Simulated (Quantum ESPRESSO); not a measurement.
# SrVO₃: crystal structure

SrVO₃ (space group Pm3̄m, No. 221), with a = 3.776 Å. Cell and atoms were relaxed with LDA in Quantum ESPRESSO.

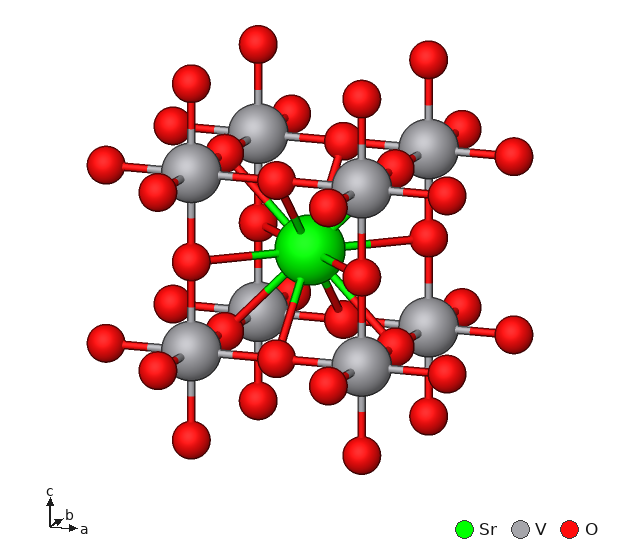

Atoms beyond the cell are drawn where they complete the neighbours of those inside.

Each Sr has twelve O neighbours, 2.67 Å away, at the corners of a regular cuboctahedron. Around each V lie six O, at the corners of a regular octahedron, 1.89 Å away. The SrO₁₂ cuboctahedra share faces and corners with one another. The VO₆ octahedra share corners with one another. Each O is bound to four Sr and two V. The bonds link all atoms into one three-dimensional net.

The conventional cell holds 1 formula unit in 53.8 Å³, which makes a density of 5.76 g/cm³.

Run time: 88 s on 4 MPI ranks of Arm Neoverse V1, shared host (Quantum ESPRESSO's pw.x, cell relaxation, LDA, spin-polarised, SrVO3, 5 atoms, k-mesh 8×8×8, cutoff 612.3 eV).

[This study's Quantum ESPRESSO runs used version 7.5.]
